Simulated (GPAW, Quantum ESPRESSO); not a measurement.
# O K ELNES/XANES of AlHO2 (delta-AlOOH, Pmn2_1) from DFT, part 3 of 6

Aim: the O K edge of AlHO2 (delta-AlOOH, Pmn2_1) by two routes, a Lanczos recursion (XSpectra) and a sum over empty bands (GPAW), to see which features are robust.

Quantum ESPRESSO 7.5 and GPAW 26.7.0; core-hole supercells, plane-wave PAW LDA.

So far. Step 2 (The field without a hole (Quantum ESPRESSO)): The mesh shows a gap of 5.95 eV, so the hole is first treated in a charged cell, without the excited electron. Step 3 (Spectrum without a core hole, O atom 3 (Quantum …): Main maxima below 24 eV (height): 8.4 eV (3.16), 13.6 eV (0.56), 17.6 eV (0.55) and 22.3 eV (0.75). A K edge sees empty p states on the absorber.

### Step 8. Spectrum with FCH, O atom 3 (Quantum ESPRESSO)

Level of this step: X-ray absorption near-edge structure, plane-wave PAW LDA, one-electron final states by a Lanczos continued fraction (Quantum ESPRESSO).

The Lanczos recursion gives the spectrum without computing empty bands; each polarisation needs a run of its own on the full k mesh. xe0 is set between filled and empty states, and states below it are cut. The file of filecore holds the core orbital, taken from the hole-free data set.

The input, xspectra.in:

```
&input_xspectra
   calculation='xanes_dipole', edge='K'
   prefix='x', outdir='tmp', xiabs=2, xe0=9.2708
   xonly_plot=.false., x_save_file='xanes.sav'
   xniter=3000, xcheck_conv=20, xerror=0.005
   xcoordcrys=.false., xepsilon(1)=1, xepsilon(2)=0, xepsilon(3)=0
/
&plot
   xnepoint=413, xemin=-10, xemax=45, terminator=.true., cut_occ_states=.true.
   xgamma=0.4
/
&pseudos
   filecore='../O.wfc'
/
&cut_occ
   cut_desmooth=0.1, cut_stepl=0.05, cut_stepu=0.05, cut_ierror=1e-5
/
4 4 4 0 0 0
```

xspectra_1.in, as its differences from xspectra.in of step 8:

```diff
@@ -5,3 +5,3 @@
    xniter=3000, xcheck_conv=20, xerror=0.005
-   xcoordcrys=.false., xepsilon(1)=1, xepsilon(2)=0, xepsilon(3)=0
+   xcoordcrys=.false., xepsilon(1)=0, xepsilon(2)=1, xepsilon(3)=0
 /
```

xspectra_2.in, as its differences from xspectra_1.in of step 8:

```diff
@@ -5,3 +5,3 @@
    xniter=3000, xcheck_conv=20, xerror=0.005
-   xcoordcrys=.false., xepsilon(1)=0, xepsilon(2)=1, xepsilon(3)=0
+   xcoordcrys=.false., xepsilon(1)=0, xepsilon(2)=0, xepsilon(3)=1
 /
```

The run is started by

```console
> OMP_NUM_THREADS=1 mpirun --oversubscribe --bind-to none -np 4 xspectra.x -nk 4 -in xspectra.in > xspectra.out
```

Log:

```text
     [... banner and references ...]
Reading input_file

     calculation: xanes_dipole

     xepsilon  [cartesian coordinates]:   1.000000   0.000000   0.000000

     xonly_plot: FALSE
        => complete calculation: Lanczos + spectrum plot

     filecore (core-wavefunction file): ../O.wfc

     main plot parameters:
        cut_occ_states: TRUE
        gamma_mode:  constant
        -> using xgamma [eV]:  0.40
        xemin [eV]: -10.00
        xemax [eV]:  45.00
        xnepoint:  413
        xe0 [eV]:   9.270800 (energy zero read in input file)

     WARNING: variable ef_r is obsolete

                      Reading SCF save directory: x.save

     tmp/x.save/

     Exchange-correlation= PZ
                           (   1   1   0   0   0   0   0)

     G-vector sticks info

                           Getting the Fermi energy

     From SCF save directory:
        ehomo [eV]:    6.5311 (highest occupied level)
        elumo [eV]:   12.0104 (lowest occupied level)
        ef    [eV]:    6.5311

     -> ef (in eV) will be written in x_save_file

                           Energy zero of the spectrum

     -> ef will NOT be used as energy zero of the spectrum
       (because xe0 read in input file)

     G-vector sticks info

     bravais-lattice index     =            0
     lattice parameter (alat)  =      11.9593  a.u.
     unit-cell volume          =    1521.7539 (a.u.)^3
     number of atoms/cell      =           32
     number of atomic types    =            4
     number of electrons       =       128.00
     number of Kohn-Sham states=           68
     kinetic-energy cutoff     =      50.0000  Ry
     charge density cutoff     =     360.0000  Ry
     Exchange-correlation= PZ
                           (   1   1   0   0   0   0   0)

     celldm(1)=  11.959292  celldm(2)=   0.000000  celldm(3)=   0.000000
     celldm(4)=   0.000000  celldm(5)=   0.000000  celldm(6)=   0.000000

     crystal axes: (cart. coord. in units of alat)
               a(1) = (   0.000000   0.667475   0.744633 )
               a(2) = (   0.000000  -0.667475   0.744633 )
               a(3) = (   0.894996  -0.667475   0.000000 )

     reciprocal axes: (cart. coord. in units 2 pi/alat)
               b(1) = (  0.558662  0.749092  0.671472 )
               b(2) = ( -0.558662 -0.749092  0.671472 )
               b(3) = (  1.117323  0.000000 -0.000000 )

     PseudoPot. #1 for Al:     Pseudo is Projector augmented-wave + core cor, Zval =  3.0

     ../pp/O.lda-n-kjpaw-1sch.UPF
     Pseudo is Projector augmented-wave + core cor, Zval =  7.0
     Shape of augmentation charge: PSQ
     Using radial grid of 1095 points,  4 beta functions with:
                l(1) =   0
                l(2) =   0
                l(3) =   1
                l(4) =   1
     Q(r) pseudized with 0 coefficients

     ../pp/O.lda-n-kjpaw.UPF
     Pseudo is Projector augmented-wave + core cor, Zval =  6.0
     Shape of augmentation charge: PSQ
     Using radial grid of 1095 points,  4 beta functions with:
                l(1) =   0
                l(2) =   0
                l(3) =   1
                l(4) =   1
     Q(r) pseudized with 0 coefficients

     ../pp/H.lda-n-kjpaw.UPF
     Pseudo is Projector augmented-wave, Zval =  1.0
     Shape of augmentation charge: PSQ
     Using radial grid of  929 points,  2 beta functions with:
                l(1) =   0
                l(2) =   0
     Q(r) pseudized with 0 coefficients

     atomic species   valence    mass     pseudopotential
     Al                3.00     1.00000     Al( 1.00)
     O0                7.00     1.00000     O ( 1.00)
     O                 6.00     1.00000     O ( 1.00)
     H                 1.00     1.00000     H ( 1.00)

      2 Sym. Ops. (no inversion) found

   Cartesian axes

     site n.     atom                  positions (alat units)
         1        Al     tau(   1) = (   0.2237491  -0.4839859   1.1169488  )
         2        Al     tau(   2) = (   0.2237491  -0.4839859   0.3723163  )
[...]
k(    4) = (   0.8379923   0.0000000   0.0000000), wk =   0.0312500
        k(    5) = (  -0.1396654  -0.1872730   0.1678680), wk =   0.0312500
[...]
k(   62) = (   0.2793308   0.0000000   1.0072082), wk =   0.0312500
        k(   63) = (   0.5586615   0.0000000   1.0072082), wk =   0.0312500
        k(   64) = (   0.8379923   0.0000000   1.0072082), wk =   0.0312500

     Dense  grid:   175417 G-vectors     FFT dimensions: (  80,  80,  90)

     Smooth grid:    72635 G-vectors     FFT dimensions: (  60,  60,  64)

     The potential is recalculated from file :
     tmp/x.save/charge-density

     Starting wfcs are  104 atomic wfcs
     Checking if some PAW data can be deallocated...

               Reading core wavefunction file for the absorbing atom

     ../O.wfc successfully read

                              Attributing the PAW radii
                     for the absorbing atom [units: Bohr radius]

        PAW proj 1: r_paw(l= 0)= 1.95  (1.5*r_cut)
        PAW proj 2: r_paw(l= 0)= 1.95  (1.5*r_cut)
        PAW proj 3: r_paw(l= 1)= 2.03  (1.5*r_cut)
        PAW proj 4: r_paw(l= 1)= 2.03  (1.5*r_cut)

        NB: The calculation will not necessary use all these r_paw values.
            - For a edge in the electric-dipole approximation,
              only the r_paw(l=1) values are used.
            - For a K edge in the electric-quadrupole approximation,
              only the r_paw(l=2) values are used.

            - For a L2 or L3 edge in the electric-quadrupole approximation,

              all projectors (s, p and d) are used.

     init_gipaw_1: projectors nearly linearly dependent:
     ntyp =  4, l/n1/n2 =  0 2 1  0.99769426

                          Starting XANES calculation
                     in the electric dipole approximation

     Method of calculation based on the Lanczos recursion algorithm
        - STEP 1: Construction of a kpoint-dependent Lanczos basis,
          in which the Hamiltonian is tridiagonal (each 'iter'
          corresponds to the calculation of one more Lanczos vector)
        - STEP 2: Calculation of the cross-section as a continued fraction
          averaged over the k-points.

     ... Begin STEP 1 ...

        Radial transition matrix element(s) used in the calculation of the
        initial vector of the Lanczos basis (|tilde{phi}_abs> normalized)
        | For PAW proj. (l=1) #1: radial matrix element =   0.161351071
        | For PAW proj. (l=1) #2: radial matrix element =   0.207521030

NB: the    16 k-point are not all listed below because npool=  4
        |-------------------------------------------------------------
        ! k-point #     1:  ( 0.0000,  0.0000,  0.0000),  0.0312,   1
        |-------------------------------------------------------------
 okvan= T
        |   Norm of the initial Lanczos vector: 0.11106049E+00
        |   Estimated error at iter     20:   1.00499940
        |   Estimated error at iter     40:   0.34481589
        |   Estimated error at iter     60:   0.15339094
        |   Estimated error at iter     80:   0.11367876
        |   Estimated error at iter    100:   0.07660002
[...]
!   => CONVERGED at iter    340 with error=  0.00413568
        |-------------------------------------------------------------
        ! k-point #     2:  ( 0.2793,  0.0000,  0.0000),  0.0312,   1
        |-------------------------------------------------------------
 okvan= T
        |   Norm of the initial Lanczos vector: 0.11106432E+00
[...]
!   => CONVERGED at iter    440 with error=  0.00359700
        |-------------------------------------------------------------
     [... 13 further k-points ...]
        ! k-point #    16:  ( 0.4190, -0.5618,  0.5036),  0.0312,   1
        |-------------------------------------------------------------
 okvan= T
        |   Norm of the initial Lanczos vector: 0.11106030E+00
[...]
|   Estimated error at iter    340:   0.00909825
        |   Estimated error at iter    360:   0.00730417
        |   Estimated error at iter    380:   0.01051062
        !   => CONVERGED at iter    400 with error=  0.00433891

     Results of STEP 1 successfully written in x_save_file
     x_save_file name:
     ->  xanes.sav
     x_save_file version:  2

     ... End STEP 1 ...

     ... Begin STEP 2 ...

     The spectrum is calculated using the following parameters:
        xe0 [eV]:    9.2708
        the occupied states are elimintate from the spectrum
        xemin [eV]: -10.00
        xemax [eV]:  45.00
        xnepoint:  413
        constant broadening parameter [eV]:    0.400
        Core level energy [eV]:  -543.1
         (from electron binding energy of neutral atoms in X-ray data booklet)

     Cross-section successfully written in xanes.dat

     ... End STEP 2 ...

                                END JOB XSpectra
```

Run time: 5.1 min. Hardware: 4 MPI ranks of Arm Neoverse V1, shared host; peak memory 0.19 GiB; 20 min of CPU time.

The O K spectrum, O atom 3, full core hole (charged cell) (energy from the lowest empty level; intensity scaled to a mean of 1 over the first 20 eV; the points at xe0, where the cut of filled states can leave a spike, are interpolated; polarised curves are means over the symmetry-equivalent atoms):

| E (eV) | isotropic | ε ∥ x | ε ∥ y | ε ∥ z |
| --- | --- | --- | --- | --- |
| -2.0 | 0.06 | 0.05 | 0.07 | 0.06 |
| -0.5 | 0.11 | 0.09 | 0.12 | 0.12 |
| 1.0 | 0.36 | 0.27 | 0.40 | 0.40 |
| 2.5 | 2.08 | 1.87 | 2.13 | 2.25 |
| 4.0 | 2.72 | 2.38 | 3.30 | 2.49 |
| 5.5 | 1.95 | 1.59 | 1.95 | 2.31 |
| 7.0 | 2.03 | 1.67 | 2.49 | 1.94 |
| 8.5 | 1.01 | 0.85 | 1.24 | 0.95 |
| 10.0 | 0.57 | 0.56 | 0.61 | 0.53 |
| 11.5 | 0.30 | 0.31 | 0.23 | 0.36 |
| 13.0 | 0.31 | 0.50 | 0.16 | 0.27 |
| 14.5 | 0.35 | 0.51 | 0.21 | 0.34 |
| 16.0 | 0.40 | 0.36 | 0.41 | 0.43 |
| 17.5 | 0.44 | 0.36 | 0.53 | 0.44 |
| 19.0 | 0.46 | 0.46 | 0.50 | 0.42 |
| 20.5 | 0.54 | 0.60 | 0.47 | 0.54 |
| 22.0 | 0.61 | 0.68 | 0.59 | 0.55 |
| 23.5 | 0.41 | 0.48 | 0.39 | 0.37 |
| 25.0 | 0.35 | 0.42 | 0.31 | 0.33 |
| 26.5 | 0.42 | 0.52 | 0.33 | 0.42 |
| 28.0 | 0.48 | 0.60 | 0.40 | 0.44 |
| 29.5 | 0.45 | 0.52 | 0.38 | 0.46 |
| 31.0 | 0.66 | 0.80 | 0.55 | 0.63 |

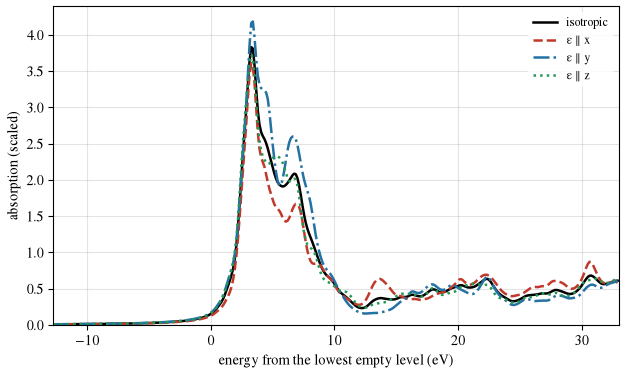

The O K edge, O atom 3, full core hole (charged cell): main maxima at 3.3, 6.8 and 22.4 eV.

Main maxima below 24 eV (height): 3.3 eV (3.83), 6.8 eV (2.09) and 22.4 eV (0.64). 

The hole costs E(hole) − E(ground) = 526.47 eV, and the lowest empty level of the hole cell lies at 12.01 eV, which puts the zero at 538.48 eV. One term is added: -8.83 eV, since the hole is spin-paired here and a spin-polarised one costs that much less in the free atom (computed apart). The photon energy is then 529.65 eV. The functional and the charged cell's background leave an error in such absolute values: in the free atom LDA prices this hole 4.1 eV below PBE (computed apart), and PBE is itself good to a few eV.

### Step 9. Another broadening

The final state's lifetime shortens with energy, so measured features broaden above the edge; the saved Lanczos coefficients are redrawn with a width that grows.

The input, xspectra_plot.in:

```
&input_xspectra
   calculation='xanes_dipole', edge='K'
   prefix='x', outdir='tmp', xiabs=2, xe0=9.2708
   xonly_plot=.true., x_save_file='xanes.sav'
   xniter=3000, xcheck_conv=20, xerror=0.005
   xcoordcrys=.false., xepsilon(1)=1, xepsilon(2)=0, xepsilon(3)=0
/
&plot
   xnepoint=413, xemin=-10, xemax=45, terminator=.true., cut_occ_states=.true.
   gamma_mode='variable', gamma_energy(1)=4, gamma_energy(2)=25, gamma_value(1)=0.3, gamma_value(2)=2.5
/
&pseudos
   filecore='../O.wfc'
/
&cut_occ
   cut_desmooth=0.1, cut_stepl=0.05, cut_stepu=0.05, cut_ierror=1e-5
/
4 4 4 0 0 0
```

The run is started by

```console
> OMP_NUM_THREADS=1 xspectra.x -in xspectra_plot.in > xspectra_plot.out
```

Log:

```text
     [... banner and references ...]
Reading input_file
     -------------------------------------------------------------------------

     calculation: xanes_dipole

     xonly_plot: TRUE
        => only the spectrum plot

     main plot parameters:
        cut_occ_states: TRUE
        gamma_mode:  variable
        -> first, constant up to point ( 4.00, 0.30) [eV]
        -> then, linear up to point (25.00, 2.50) [eV]
        -> finally, constant up to xemax
        xemin [eV]: -10.00
        xemax [eV]:  45.00
        xnepoint:  413
[...]
xemin [eV]: -10.00
        xemax [eV]:  45.00
        xnepoint:  413
        energy-dependent broadening parameter:
         -> first, constant up to point ( 4.00, 0.30) [eV]
         -> then, linear up to point (25.00, 2.50) [eV]
         -> finally, constant up to xemax
        Core level energy [eV]:  -543.1
         (from electron binding energy of neutral atoms in X-ray data booklet)

     Cross-section successfully written in xanes.dat

     -------------------------------------------------------------------------
                                END JOB XSpectra
     -------------------------------------------------------------------------
[key lines of the parts left out:]
Fermi level [eV]:   6.5311
```

The job ended after 3.6 s (1 MPI rank; peak memory 0.05 GiB).

With a Lorentzian half width 0.3 eV up to 4 eV, rising linearly to 2.5 eV at 25 eV (counted from xe0, 2.7 eV below the zero used here), the maxima are 3.3 eV (3.44).

### Step 10. Supercell with XCH, O atom 3 (Quantum ESPRESSO)

The holes are 6.3 Å apart. The excited electron is kept in the cell, where it fills the lowest empty states and screens the hole.

Changed against the first core-hole run: core hole to XCH.

The input, scf.in:

```
&control
   calculation='scf', prefix='x', pseudo_dir='../pp', outdir='tmp', tprnfor=.true.
/
&system
   ibrav=0, nat=32, ntyp=4, nbnd=80
   ecutwfc=50, ecutrho=360
   occupations='smearing', smearing='gaussian', degauss=0.003
/
&electrons
   conv_thr=3.2e-07, electron_maxstep=120
   mixing_beta=0.5
/
ATOMIC_SPECIES
Al 1.0 Al.lda-nl-kjpaw.UPF
O0 1.0 O.lda-n-kjpaw-1sch.UPF
O 1.0 O.lda-n-kjpaw.UPF
H 1.0 H.lda-n-kjpaw.UPF
CELL_PARAMETERS angstrom
  0.00000000 4.22417000 4.71247000
  0.00000000 -4.22417000 4.71247000
  5.66406000 -4.22417000 0.00000000
ATOMIC_POSITIONS crystal
Al   0.51245000 0.98755000 0.25000000
Al   0.01245000 0.48755000 0.25000000
Al   0.26245000 0.23755000 0.75000000
Al   0.76245000 0.73755000 0.75000000
Al   0.36255000 0.63745000 0.00000000
Al   0.86255000 0.13745000 0.00000000
Al   0.11255000 0.88745000 0.50000000
Al   0.61255000 0.38745000 0.50000000
O0   0.05110000 0.80190000 0.25000000
O    0.55110000 0.30190000 0.25000000
O    0.80110000 0.05190000 0.75000000
O    0.30110000 0.55190000 0.75000000
O    0.17690000 0.17610000 0.00000000
O    0.67690000 0.67610000 0.00000000
O    0.92690000 0.42610000 0.50000000
O    0.42690000 0.92610000 0.50000000
O    0.45235000 0.70365000 0.25000000
O    0.95235000 0.20365000 0.25000000
O    0.20235000 0.95365000 0.75000000
O    0.70235000 0.45365000 0.75000000
O    0.57865000 0.07735000 0.00000000
O    0.07865000 0.57735000 0.00000000
O    0.32865000 0.32735000 0.50000000
O    0.82865000 0.82735000 0.50000000
H    0.71660000 0.26680000 0.25000000
H    0.21660000 0.76680000 0.25000000
H    0.46660000 0.51680000 0.75000000
H    0.96660000 0.01680000 0.75000000
H    0.64180000 0.84160000 0.00000000
H    0.14180000 0.34160000 0.00000000
H    0.39180000 0.09160000 0.50000000
H    0.89180000 0.59160000 0.50000000
K_POINTS automatic
4 4 4 0 0 0
```

The run is started by

```console
> OMP_NUM_THREADS=1 mpirun --oversubscribe --bind-to none -np 4 pw.x -nk 4 -in scf.in > scf.out
```

Log:

```text
     [... banner and references ...]
[banner, memory and clock lines left out]
using ibrav=0 with symmetry is DISCOURAGED, use correct ibrav instead

     G-vector sticks info

     bravais-lattice index     =            0
     lattice parameter (alat)  =      11.9593  a.u.
     unit-cell volume          =    1521.7539 (a.u.)^3
     number of atoms/cell      =           32
     number of atomic types    =            4
     number of electrons       =       129.00
     number of Kohn-Sham states=           80
     kinetic-energy cutoff     =      50.0000  Ry
     charge density cutoff     =     360.0000  Ry
     scf convergence threshold =      3.2E-07
     mixing beta               =       0.5000
     number of iterations used =            8  plain     mixing
     Exchange-correlation= SLA  PZ   NOGX NOGC
                           (   1   1   0   0   0   0   0)

     celldm(1)=  11.959292  celldm(2)=   0.000000  celldm(3)=   0.000000
     celldm(4)=   0.000000  celldm(5)=   0.000000  celldm(6)=   0.000000

     crystal axes: (cart. coord. in units of alat)
               a(1) = (   0.000000   0.667475   0.744633 )
               a(2) = (   0.000000  -0.667475   0.744633 )
               a(3) = (   0.894996  -0.667475   0.000000 )

     reciprocal axes: (cart. coord. in units 2 pi/alat)
               b(1) = (  0.558662  0.749092  0.671472 )
               b(2) = ( -0.558662 -0.749092  0.671472 )
               b(3) = (  1.117323  0.000000 -0.000000 )

     PseudoPot. #1 for Al:     Pseudo is Projector augmented-wave + core cor, Zval =  3.0

     ../pp/O.lda-n-kjpaw-1sch.UPF
     Pseudo is Projector augmented-wave + core cor, Zval =  7.0
[...]
iteration # 14     ecut=    50.00 Ry     beta= 0.50
     Davidson diagonalization with overlap
     ethr =  3.25E-10,  avg # of iterations =  6.0

     End of self-consistent calculation

          k = 0.0000 0.0000 0.0000 (  9069 PWs)   bands (ev):

   -17.3427 -12.9351 -11.5511 -11.5321 -11.5088 -11.4706 -11.4521 -11.1050
   -10.5248 -10.2651 -10.2428 -10.1348 -10.0868  -9.8262  -9.5082  -9.4920
    -4.1141  -2.6973  -2.2603  -0.9934   0.2936   0.3256   0.4315   0.5259
[...]
12.0555  15.1700  15.2747  15.5675  15.6713  15.9115  15.9496  16.4866
    16.5961  16.6982  16.8245  16.8983  16.9576  17.0314  17.2607  17.2791

     [... bands of 23 further k-points ...]

     the Fermi energy is    13.5363 ev

!    total energy              =    -975.19616275 Ry
     total all-electron energy =     -6237.450373 Ry
     estimated scf accuracy    <       0.00000024 Ry
     smearing contrib. (-TS)   =      -0.00021785 Ry
     internal energy E=F+TS    =    -975.19594490 Ry

     The total energy is F=E-TS. E is the sum of the following terms:
     one-electron contribution =    -112.67951405 Ry
     hartree contribution      =     147.72000056 Ry
     xc contribution           =    -149.26391844 Ry
     ewald contribution        =    -463.69537544 Ry
     one-center paw contrib.   =    -397.27713754 Ry

     convergence has been achieved in  14 iterations

     Forces acting on atoms (cartesian axes, Ry/au):

     atom    1 type  1   force =     0.00000000   -0.01478427    0.00699948
     atom    2 type  1   force =     0.00000000    0.05207744   -0.08520198
     atom    3 type  1   force =     0.00022911   -0.00586395   -0.00890766
[...]
atom   31 type  4   force =    -0.00033385   -0.00697054    0.00723208
     atom   32 type  4   force =     0.00421051   -0.00917187    0.00273674

     Total force =     0.276044     Total SCF correction =     0.000390

     XML data file, charge density, pseudopotentials, collected wavefunctions
```

It took 4.3 min on 4 MPI ranks; peak memory 0.32 GiB.

Energy with the hole: -84864.836 eV, cores included.

### Step 11. Excitation energy, O atom 3 (Quantum ESPRESSO)

With the excited electron kept in the cell the system stays neutral, and the energy difference is an excitation energy by itself. In a small cell that electron takes up a good share of the lowest empty band, or all of one, which shifts the value from the true onset.

The total-energy difference is 539.53 eV. With the free-atom term of -8.83 eV for this edge, the photon energy is 530.70 eV.

(Continued in part 4 of 6.)

[Banner, clock and machine lines of the logs are left out without a mark of their own.]

[Logs are printed without paths, hosts, clocks, repeated set-up lines and the standing remarks that a program may print on its own settings, such as how far it seeks lower states.]

[Hosts, paths, dates, database ids (printed as entryN), source tags and the programs' standing remarks are cut or masked in the printed files.]

[Lists of maxima count a maximum above −3 eV only where it reaches 4 % of the highest in the window and stands out from its surroundings by 2 % of it (1.5 % where it reaches 55 %); shoulders and weaker maxima are passed over, and of the rest the first, up to two pre-edge ones and the few strongest are named.]
